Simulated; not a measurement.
# λ, α²F and ρ(T) of LaGePt (I4_1md)

How good a conductor is LaGePt (I4_1md) when only phonons scatter, and how much computing does the answer need?

Method: DFT PBEsol, scalar-relativistic, plane waves, PAW.

**Measured values to reproduce.**

“Superconducting properties of the noncentrosymmetric superconductor LaPtGe” (2018, arxiv:1810.03271) reports for LaPtGe, by specific heat, C/T against T^2 fit (arc-melted polycrystal): Sommerfeld coefficient γ (normal-state electronic specific heat coefficient) 7.12 ± 0.19 mJ/(mol K²).

## 1. The structure

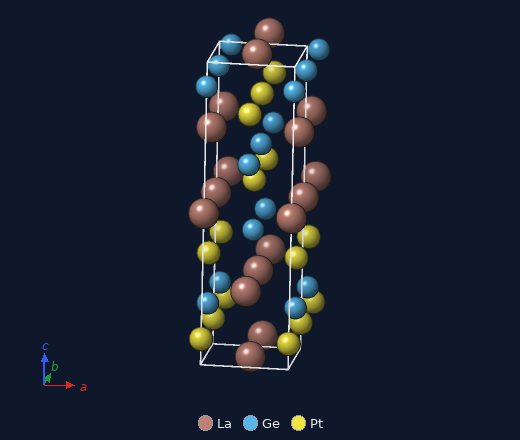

The starting structure, seen slightly off an axis (lanthanum pink, germanium blue, platinum yellow). 1×2×1 cells are drawn. This picture shows the conventional cell, with its axes. Some periodic images of atoms are drawn too.

## 2. Relaxing cell and atoms

Lattice constant and positions set the bands and the force constants, so the cell is relaxed first.

Contents of input.yaml:

```yaml
crystal:
  lattice:
    - [-2.13972037, 2.13972037, 7.54132906]
    - [2.13972037, -2.13972037, 7.54132906]
    - [2.13972037, 2.13972037, -7.54132906]
  atoms:
    - { symbol: La, position: [0.49988497, 0.99988497, 0.5] }
    - { symbol: La, position: [0.74988497, 0.74988497, 0.0] }
    - { symbol: Ge, position: [0.91914145, 0.41914145, 0.5] }
    - { symbol: Ge, position: [0.16914145, 0.16914145, 0.0] }
    - { symbol: Pt, position: [0.08497258, 0.58497258, 0.5] }
    - { symbol: Pt, position: [0.33497258, 0.33497258, 0.0] }
kpoints:
  mp_grid: { grid: [8, 8, 8] }
hamiltonian:
  xc: pbesol
scf:
  occupations: { method: gaussian, width: 0.1 }
output:
  forces: true
  stress: true
  eigenvalues: true
relax:
  adjacent_minimum: "off"
  f_tol: 0.005
  max_steps: 80
  cell: { stress_tol: 0.05 }
```

The run is started by

```
dft run input.yaml --threads 16 --pin off --max-ram 61440MiB --backend cuda --events-out ev --progress --plain --runs-dir out
```

Numbers of over 12 decimals in the logs are rounded to 6 here.

Log:

```text
basis.fft_grid_basis auto: the FFT boxes are laid along the combinations [[1, 0, 1], [0, 1, 1], [0, 0, 1]] of the cell's own vectors, 4.279, 4.279 and 8.126 Å long. The dense box has 30×30×60 points. Along the cell's own vectors, as sized, it would have 60×60×60, 4.00 times as many. Of the 8 symmetry operations that the crystal satisfies within crystal.symmetry.tolerance (time reversal apart; of a slab, those that ke [...]
Engine: dft, aarch64-unknown-linux-gnu
Pseudopotentials: kind: paw
Pseudopotential: La, paw, valence charge 11, recommended cutoff 420 eV (normal), La.paw
Pseudopotential: Ge, paw, valence charge 14, recommended cutoff 420 eV (normal), Ge.paw
Pseudopotential: Pt, paw, valence charge 18, recommended cutoff 420 eV (normal), Pt.paw
Functional definition: PBEsol
  exchange = pbesol_x
  correlation = pbesol_c
[...]
Crystal: 6 atoms, lattice volume = 138.109 Å³
Basis set: ecut = 420 eV, 2665 PW (Γ), FFT grids on a1+a3, a2+a3, a3, exchange–correlation on 60×60×120 points (8 copies of the dense FFT grid, shifted against one another)
Bands: 52, of which v1, the nominal top of the filled ones, is band 43 counted from 1 (42 counted from 0)
Symmetry: 8 space group operations
Space group: I41md (ITA 109), of the structure as read, at distance tolerance 5.2e-5 Å
k-points: 59 of 512 (time reversal used)
Non-local potential: La, projectors of the file, l = 0: 3, l = 1: 2, l = 2: 2, l = 3: 3
Non-local potential: Ge, projectors of the file, l = 0: 2, l = 1: 2, l = 2: 3, l = 3: 1
Non-local potential: Pt, projectors of the file, l = 0: 3, l = 1: 2, l = 2: 2, l = 3: 1
PAW form: soft (Blöchl's): semilocal exchange-correlation on the pseudo side does not see the compensation charge
PAW frozen core: La, regenerated for the run's functional, and the local potential with it (the file was generated under x = pbe(κ = 0.804, μ = 0.219515), c = pbe(β = 0.066725))
PAW frozen core: Ge, regenerated for the run's functional, and the local potential with it (the file was generated under x = pbe(κ = 0.804, μ = 0.219515), c = pbe(β = 0.066725))
PAW frozen core: Pt, regenerated for the run's functional, and the local potential with it (the file was generated under x = pbe(κ = 0.804, μ = 0.219515), c = pbe(β = 0.066725))
PAW one-centre angular grid: La, 590 points (default); XC on 64 Gauss nodes
PAW one-centre angular grid: Ge, 590 points (default); XC on 64 Gauss nodes
PAW one-centre angular grid: Pt, 590 points (default); XC on 64 Gauss nodes
Initial density: superposition of atomic densities (neutral atoms: chi_scale 0, normalization atom), corrected by the library's trained network
Initial wavefunctions: pseudopotential atomic-orbital guess
[...]
Functional: x = pbesol(κ = 0.804, μ = 0.123457), c = pbesol(β = 0.046)
SCF iter   1: F=—  HF=-45603.689516 eV  |F-HF|=—  |Δ(HF+E_count)|=         —  Δρ=3.27e-3  dr2=9.06e-3  ethr=1.77e-3  ⟨swp⟩=6.1  Hψ=12330  notcnv=0
preconditioner: auto → Kerker (q_TF=auto, 2.521 Å⁻¹)  [metal: Δε(μ)=0.007 eV  Ē_g=13.684 eV  σ=0.100 eV  W_gap=0.04  n_scr=34 (ndim 8)  ℏωp=25.7 eV  f_vac=0.000  D(μ)=3.95/eV (n_scr^D=32)]
SCF iter   2: F=—  HF=-45603.688953 eV  |F-HF|=—  |Δ(HF+E_count)|=   5.62e-4  Δρ=1.85e-3  dr2=3.99e-3  ethr=1.05e-5  ⟨swp⟩=2.9  Hψ=6268  notcnv=0
[...]
SCF iter   8: F=-45603.688750 eV  HF=-45603.688750 eV  |F-HF|=5.03e-9  |Δ(HF+E_count)|=   1.04e-8  Δρ=2.29e-6  dr2=7.85e-9  ethr=1.16e-10  ⟨swp⟩=4.0  Hψ=10903  notcnv=0
SCF 1 converged in 8 iterations: F = -45603.688750 eV  dr2 = 7.85e-9
  greatest PAW one-centre occupation: 1.000 electrons in one spin orbital (limit 2), on the Pt atom at site 5 (counted from 0), in its partial waves of l = 0
relax step   1: F+E_penalty+E_count = -45603.68875026 eV  Δ(F+E_penalty+E_count) = +0.000e0 eV  max|allowed force component| = 2.383e-2 eV/Å  Δτ_max = 0.0000 Å  P = -2.799 GPa  Ω = 138.109 Å³  (8 SCF iters, dr2 threshold 1.00e-7 eV, accepted)
[...]
relax step   2: F+E_penalty+E_count = -45603.70212299 eV  Δ(F+E_penalty+E_count) = -1.337e-2 eV  max|allowed force component| = 3.342e-3 eV/Å  Δτ_max = 0.0059 Å  P = +2.403 GPa  Ω = 131.774 Å³  energy of the carried Pulay correction = +1.022e-3 eV  (7 SCF iters, dr2 threshold 6.00e-7 eV, accepted)
[...]
relax step   3: F+E_penalty+E_count = -45603.72196041 eV  Δ(F+E_penalty+E_count) = -1.984e-2 eV  max|allowed force component| = 5.963e-3 eV/Å  Δτ_max = 0.0020 Å  P = -0.112 GPa  Ω = 134.669 Å³  energy of the carried Pulay correction = +5.489e-4 eV  (6 SCF iters, dr2 threshold 6.00e-7 eV, accepted)
[...]
relax step   4: F+E_penalty+E_count = -45603.72205519 eV  Δ(F+E_penalty+E_count) = -9.478e-5 eV  max|allowed force component| = 5.329e-3 eV/Å  Δτ_max = 0.0006 Å  P = -0.009 GPa  Ω = 134.555 Å³  energy of the carried Pulay correction = +5.673e-4 eV  (5 SCF iters, dr2 threshold 7.68e-8 eV, accepted)
[...]
relax step   5: F+E_penalty+E_count = -45603.72207558 eV  Δ(F+E_penalty+E_count) = -2.039e-5 eV  max|allowed force component| = 1.319e-3 eV/Å  Δτ_max = 0.0017 Å  P = +0.001 GPa  Ω = 134.556 Å³  energy of the carried Pulay correction = +5.670e-4 eV  (6 SCF iters, dr2 threshold 1.77e-9 eV, accepted)
[...]
relax step   6: F+E_penalty+E_count = -45603.72148559 eV  Δ(F+E_penalty+E_count) = +5.900e-4 eV  max|allowed force component| = 1.327e-3 eV/Å  Δτ_max = 0.0000 Å  P = +0.003 GPa  Ω = 134.556 Å³  stress off target by 4.56e-3 GPa  SCF on the basis re-selected at this cell (its energy is not comparable with the rows above)  (6 SCF iters)
[...]
SCF converged after 6 iterations
Free energy (F): -45603.721486 eV
Harris-Foulkes:  -45603.721486 eV  (|F-HF|=7.28e-12)
Internal energy: -45603.702646 eV  (E = F + TS)
E sigma→0 (E₀):  -45603.712066 eV
Entropy (-TS):   -0.018840 eV (-3.140 meV/atom)
Fermi energy:    14.102321 eV
--- Per-component energies (eV) ---
  E_band       = -740.181038
  E_kinetic    = 1889.242627
  E_local      = -10054.279488  (includes V_loc(G=0)·N_el)
  E_nonlocal   = 1440.864118
  E_hartree    = 4180.772273
  E_xc         = -950.819797
  E_vxc        = -1033.343484  (∫ρ·V_xc dr)
  E_paw        = -33251.102180  (= ΣΔE_a)
  E_vpaw       = -1344.210496  (= ΣTr[D̂ρ^β])
  E_aug_tail   = 0.001000  (compensation charges beyond the density's cutoff)
  E_ewald      = -8861.130053
  E_core_change = 2.748854  (= ΣΔE_core)
  E_smearing   = -0.018840  (= −TS)
  E_closure    = -0.000000  (closes the sum)
  Σ components = -45603.721486   (vs F -45603.721486, Δ=0.00e0)
--- Forces (eV/Å), atoms counted from 1 ---
  atom   1  La     0.00000000    -0.00000000     0.00132649
  atom   2  La     0.00000000     0.00000000     0.00132649
  atom   3  Ge    -0.00000000     0.00000000    -0.00109195
  atom   4  Ge     0.00000000     0.00000000    -0.00109195
  atom   5  Pt    -0.00000000    -0.00000000    -0.00023504
  atom   6  Pt    -0.00000000     0.00000000    -0.00023504
  max |Σ_I F_I| component: 9.89e-7 eV/Å
--- Stress (GPa, compression-positive) ---
        0.004560      -0.000000       0.000000
       -0.000000       0.004560      -0.000000
       -0.000000      -0.000000       0.000412
  P = ⅓ Tr σ = 0.0032 GPa (0.032 kbar)
--- Band table (eV; the first three rows and the last of 59) ---
  k-point 0: bands = [... 39 lower, 13.8045, 13.8045, 14.3798, 14.5418, 14.5418, 14.5709, 14.9199, 16.2024, ... 5 higher]
  k-point 1: bands = [... 39 lower, 13.0609, 13.4303, 13.9686, 14.1825, 14.5743, 15.2997, 15.4067, 16.0078, ... 5 higher]
  k-point 2: bands = [... 39 lower, 12.4777, 12.5739, 13.2061, 14.0510, 14.3335, 15.2665, 15.6025, 16.0626, ... 5 higher]
  k-point 58: bands = [... 39 lower, 12.3760, 13.8048, 13.8048, 14.5659, 14.5659, 14.9569, 14.9569, 16.2268, ... 5 higher]
--- Relaxed structure (5 steps of the walk, 5 accepted, 1 SCFs on fresh bases) ---
  F+E_penalty+E_count = -45603.72148559 eV   max|allowed force component| = 1.327e-3 eV/Å   (the final SCF, on the basis selected at the relaxed cell)
  cell:  # Å, volume = 134.5563 Å³
    - [-2.123802, 2.123802, 7.457894]
    - [2.123802, -2.123802, 7.457894]
    - [2.123802, 2.123802, -7.457894]
  atoms:
    - { symbol: La, position: [0.500082, 1.000082, 0.500000] }
    - { symbol: La, position: [0.750082, 0.750082, 0] }
    - { symbol: Ge, position: [0.918904, 0.418904, 0.5] }
    - { symbol: Ge, position: [0.168904, 0.168904, 0] }
    - { symbol: Pt, position: [0.085013, 0.585013, 0.500000] }
    - { symbol: Pt, position: [0.335013, 0.335013, 0] }
```

Run time: 6.6 s. Hardware: 1 × NVIDIA GB200 with 16 threads of Arm Neoverse V2, shared host; peak memory 1.2 GiB; 16 s of CPU time.

The steps of the relaxation:

```tsv
step	energy less that of the first step (eV)	largest force component (eV/Å)	pressure (GPa)	volume (Å³)
1	0.0000	0.0238	-2.80	138.11
2	-0.0134	0.0033	2.40	131.77
3	-0.0332	0.0060	-0.11	134.67
4	-0.0333	0.0053	-0.01	134.55
5	-0.0333	0.0013	0.00	134.56
6	-0.0327	0.0013	0.00	134.56
```

The log counts 1 steps on a newly chosen plane-wave basis, not all of them marked here; energy and pressure can jump at such steps.

The run keeps the 8 symmetry operations that it works with, so distortions that break them were not tested.

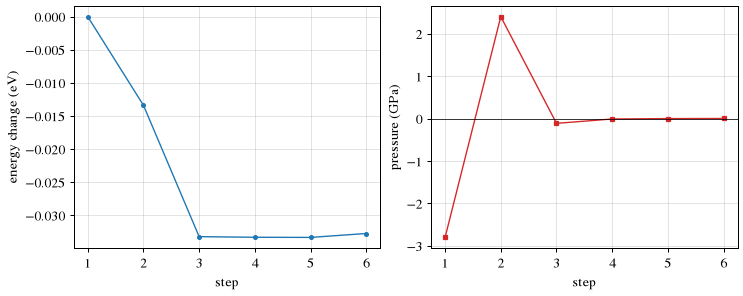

Energy and pressure along the relaxation.

```tsv
conventional cell, symmetrised	before	after	change
a (Å)	4.279	4.248	-0.7 %
b (Å)	4.279	4.248	-0.7 %
c (Å)	15.083	14.916	-1.1 %
volume (Å³/atom)	23.02	22.43	-2.6 %
```

Final coordinates:

```xyz
6
Lattice="-2.1238 2.1238 7.4579 2.1238 -2.1238 7.4579 2.1238 2.1238 -7.4579" Properties=species:S:1:pos:R:3 pbc="T T T"
La    2.1238    0.0000    7.4591
La    0.0000    0.0000   11.1881
Ge    0.0000    2.1238    6.2483
Ge    0.0000    0.0000    2.5193
Pt    2.1238    0.0000    1.2680
Pt    0.0000    0.0000    4.9970
```

Numbers from this step:

| Property | Result |
| --- | --- |
| pressure | 0.003177 GPa |
| volume per atom | 22.43 Å³/atom |
| metallic on mesh | yes |
| gap on the k-mesh | 0 eV |

The largest force is now 0.0013 eV/Å and the largest stress component 0.0046 GPa.

## 3. Relaxing tightly for phonons

Phonons are second derivatives about the minimum, so the remaining forces must be small: the thresholds are tightened.

Contents of input.yaml:

```yaml
crystal:
  lattice:
    - [-2.1238018074, 2.1238018074, 7.4578944699]
    - [2.1238018074, -2.1238018074, 7.4578944699]
    - [2.1238018074, 2.1238018074, -7.4578944699]
  atoms:
    - { symbol: La, position: [0.5000817331, 1.0000817331, 0.5] }
    - { symbol: La, position: [0.7500817331, 0.7500817331, 0.0] }
    - { symbol: Ge, position: [0.9189042682, 0.4189042682, 0.5] }
    - { symbol: Ge, position: [0.1689042682, 0.1689042682, 0.0] }
    - { symbol: Pt, position: [0.0850129988, 0.5850129988, 0.5] }
    - { symbol: Pt, position: [0.3350129988, 0.3350129988, 0.0] }
kpoints:
  mp_grid: { grid: [10, 10, 10] }
hamiltonian:
  xc: pbesol
scf:
  occupations: { method: methfessel_paxton, width: 0.2 }
output:
  forces: true
  stress: true
  eigenvalues: true
relax:
  adjacent_minimum: "off"
  f_tol: 0.001
  max_steps: 60
  cell: { stress_tol: 0.01 }
```

Log:

```text
[the first part of the log is left out]
  E_closure    = -0.000000  (closes the sum)
  Σ components = -45603.712454   (vs F -45603.712454, Δ=0.00e0)
--- Forces (eV/Å), atoms counted from 1 ---
  atom   1  La    -0.00000000     0.00000000     0.00065308
  atom   2  La    -0.00000000     0.00000000     0.00065308
  atom   3  Ge     0.00000000     0.00000000    -0.00027044
  atom   4  Ge    -0.00000000    -0.00000000    -0.00027044
  atom   5  Pt     0.00000000     0.00000000    -0.00038233
[...]
--- Relaxed structure (4 steps of the walk, 4 accepted, 1 SCFs on fresh bases) ---
[...]
cell:  # Å, volume = 134.5516 Å³
    - [-2.121450, 2.121450, 7.474174]
    - [2.121450, -2.121450, 7.474174]
    - [2.121450, 2.121450, -7.474174]
  atoms:
    - { symbol: La, position: [0.499518, 0.999518, 0.500000] }
    - { symbol: La, position: [0.749518, 0.749518, 0] }
    - { symbol: Ge, position: [0.919335, 0.419335, 0.500000] }
    - { symbol: Ge, position: [0.169335, 0.169335, 0] }
    - { symbol: Pt, position: [0.085146, 0.585146, 0.5] }
    - { symbol: Pt, position: [0.335146, 0.335146, 0] }
[key lines of the parts left out:]
P = ⅓ Tr σ = -0.0037 GPa (-0.037 kbar)
```

It took 6.6 s on 1 × NVIDIA GB200 with 16 threads; peak memory 1.1 GiB.

Step by step:

```tsv
step	energy less that of the first step (eV)	largest force component (eV/Å)	pressure (GPa)	volume (Å³)
1	0.0000	0.0463	0.03	134.56
2	-0.0009	0.0163	0.03	134.50
3	-0.0010	0.0021	-0.02	134.57
4	-0.0010	0.0007	0.00	134.55
5	-0.0010	0.0007	0.00	134.55
```

The log counts 1 steps on a newly chosen plane-wave basis, not all of them marked here; energy and pressure can jump at such steps.

```tsv
conventional cell, symmetrised	before	after	change
a (Å)	4.248	4.243	-0.1 %
b (Å)	4.248	4.243	-0.1 %
c (Å)	14.916	14.948	+0.2 %
volume (Å³/atom)	22.43	22.43	-0.0 %
```

The relaxed structure:

```cif
data_structure
_symmetry_space_group_name_H-M 'P 1'
_symmetry_Int_Tables_number 1
_cell_length_a 8.0538
_cell_length_b 8.0538
_cell_length_c 8.0538
_cell_angle_alpha 149.455
_cell_angle_beta 149.455
_cell_angle_gamma 43.742
_cell_volume 134.55
loop_
_atom_site_label
_atom_site_type_symbol
_atom_site_fract_x
_atom_site_fract_y
_atom_site_fract_z
_atom_site_occupancy
La1 La 0.49952 0.99952 0.50000 1
La2 La 0.74952 0.74952 0.00000 1
Ge3 Ge 0.91934 0.41934 0.50000 1
Ge4 Ge 0.16934 0.16934 0.00000 1
Pt5 Pt 0.08515 0.58515 0.50000 1
Pt6 Pt 0.33515 0.33515 0.00000 1
```

This step gave:

```yaml
pressure: -0.003695 GPa
```

The largest force is now 6.5e-4 eV/Å and the largest stress component 0.0071 GPa, small enough for phonons.

(Part 1 of 3 ends here.)

[Logs are printed without paths, hosts, clocks, repeated set-up lines and the standing remarks that a program may print on its own settings, such as how far it seeks lower states.]

[Hosts, paths, dates, database ids (printed as entryN), source tags and the programs' standing remarks are cut or masked in the printed files.]
